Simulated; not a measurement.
**Lu$_{2}$AlCo$_{3}$: single-point calculation (part 1 of 3)**

- system: Lu$_{2}$AlCo$_{3}$ (R-3m, 6 atoms in the cell)
- method: DFT PBEsol, scalar-relativistic, plane waves, PAW, spin-polarised

The structure derives from a Materials Project entry. Figures and captions count atoms from 1; the log counts them from 0 in places.

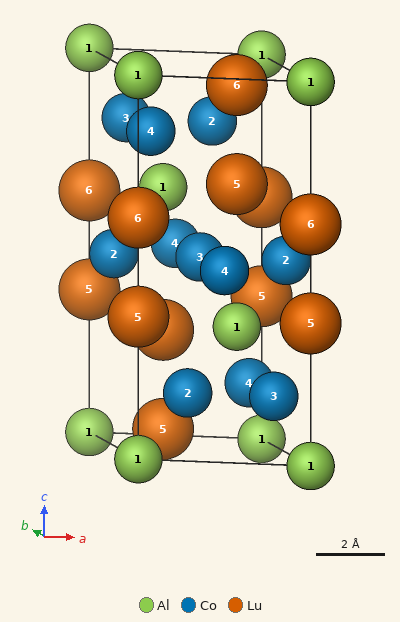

**Figure 1.** The structure as given in the input (spheres-only view of the cell 3 times as large as that of the calculation, set on its symmetry axes, seen slightly off an axis; atoms are numbered from 1 in the order of the input). An atom can appear more than once, as a periodic image.

**Input**
```yaml
crystal:
  lattice:
    - [2.61275488, 1.50847473, 3.81974287]
    - [-2.61275488, 1.50847473, 3.81974287]
    - [0.0, -3.01694947, 3.81974287]
  atoms:
    - { symbol: Al, position: [0.0, 0.0, 0.0] }
    - { symbol: Co, position: [0.5, 0.0, 0.0], spin: 1.5 }
    - { symbol: Co, position: [0.0, 0.5, 0.0], spin: 1.5 }
    - { symbol: Co, position: [0.0, 0.0, 0.5], spin: 1.5 }
    - { symbol: Lu, position: [0.37115149, 0.37115149, 0.37115149] }
    - { symbol: Lu, position: [0.62884851, 0.62884851, 0.62884851] }
basis:
  ecutwfc: 420
kpoints:
  mp_grid: { grid: [6, 6, 6] }
hamiltonian:
  xc: pbesol
scf:
  occupations: { method: gaussian, width: 0.1 }
  lower_state_search: "off"
output:
  forces: true
  stress: true
  eigenvalues: true
  populations: true
magnetization:
  spin_polarized: true
```

Command:
```bash
dft run input.yaml --threads 8 --pin off --max-ram 14336MiB --backend cpu --events-out ev --progress --plain --runs-dir out
```

**The program's output**
```
Lu: projections on atomic orbitals take those of the free atom [Kr 4d10] 4f14 5s2 5p6 5d1 6s2, of charge +0.00 (hamiltonian.pseudopotentials.projection_atoms); the dataset's partial waves leave at most 5.1e-5 of an orbital's norm unspanned inside its sphere
Engine: dft, aarch64-unknown-linux-gnu
Pseudopotentials: kind: paw
Pseudopotential: Al, paw, valence charge 3, recommended cutoff 420 eV (normal), Al.paw
Pseudopotential: Co, paw, valence charge 17, recommended cutoff 420 eV (normal), Co.paw
Pseudopotential: Lu, paw, valence charge 25, recommended cutoff 420 eV (normal), Lu.paw
Functional definition: PBEsol
  exchange = pbesol_x
  correlation = pbesol_c
Crystal: 6 atoms, lattice volume = 90.328 Å³
Basis set: ecut = 420 eV, 1753 PW (Γ), exchange–correlation on 72×72×72 points (8 copies of the dense FFT grid, shifted against one another)
Bands: 66, of which v1, the nominal top of the filled ones, is band 52 counted from 1 (51 counted from 0)
Symmetry: 12 space group operations
Space group: R-3m (ITA 166), of the structure as read, at distance tolerance 4.5e-5 Å
Magnetic group: BNS 166.97 (UNI 1327), of the structure as read, at distance tolerance 4.5e-5 Å
k-points: 32 of 216
Non-local potential: Al, projectors of the file, l = 0: 2, l = 1: 2, l = 2: 1
Non-local potential: Co, projectors of the file, l = 0: 3, l = 1: 2, l = 2: 3, l = 3: 1
Non-local potential: Lu, projectors of the file, l = 0: 3, l = 1: 2, l = 2: 2, l = 3: 3
PAW form: soft (Blöchl's): semilocal exchange-correlation on the pseudo side does not see the compensation charge
PAW frozen core: Al, regenerated for the run's functional, and the local potential with it (the file was generated under x = pbe(κ = 0.804, μ = 0.2195149727645171), c = pbe(β = 0.06672455060314922))
PAW frozen core: Co, regenerated for the run's functional, and the local potential with it (the file was generated under x = pbe(κ = 0.804, μ = 0.2195149727645171), c = pbe(β = 0.06672455060314922))
PAW frozen core: Lu, regenerated for the run's functional, and the local potential with it (the file was generated under x = pbe(κ = 0.804, μ = 0.2195149727645171), c = pbe(β = 0.06672455060314922))
PAW one-centre angular grid: Al, 110 points (default); XC on 64 Gauss nodes
PAW one-centre angular grid: Co, 590 points (default); XC on 64 Gauss nodes
PAW one-centre angular grid: Lu, 590 points (default); XC on 64 Gauss nodes
Initial density: superposition of atomic densities (chi_scale 0.1, normalization cell)
Starting moments: Σ|m| = 4.5 μB on 3 of 6 sites
Initial wavefunctions: pseudopotential atomic-orbital guess
Functional: x = pbesol(κ = 0.804, μ = 0.12345679012345678), c = pbesol(β = 0.046)
```

Cost: the PBEsol single point behind this (6 atoms in its input) took 11 s on 8 threads of Arm Neoverse V2, with a peak memory of 0.77 GiB. The host was shared, and the program was a development build.
